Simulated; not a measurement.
# Where Ba₂NH has its plasmon

Ba₂NH, trigonal, space group R3̄m (No. 166); a = 4.026 Å and c = 20.493 Å. The response was computed with PBE, for independent particles, on a mesh of 8 × 8 × 8 k-points, with Gaussian lines of 0.25 eV full width, widened afterwards by a Gaussian of 0.60 eV. The curves hold for a field along the optic axis.

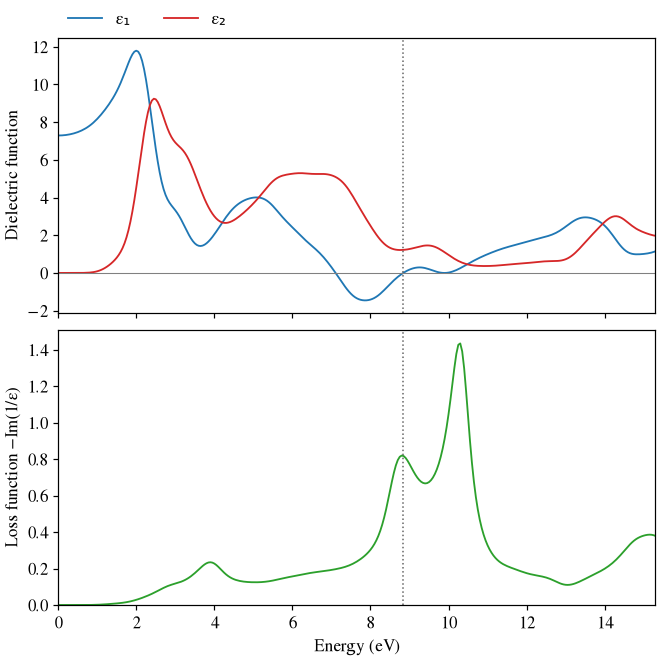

Up to 19 eV, where the spectrum ends, the loss function is highest at 10.3 eV. Close by, at 8.8 eV (dotted), ε₁ rises through zero, but ε₂ is still 1.22 there and damps the plasmon. Smaller peaks lie at 3.9 and 8.8 eV.

The loss is that of the limit of small momentum transfer. Local fields are left out.

Run time: 29 s on 4 threads of Intel Xeon Platinum 8488C (Sapphire Rapids), shared host (SCF and optical response, PBE, Ba2HN, 4 atoms, k-mesh 7×7×7, cutoff 420 eV, dense mesh 8×8×8).
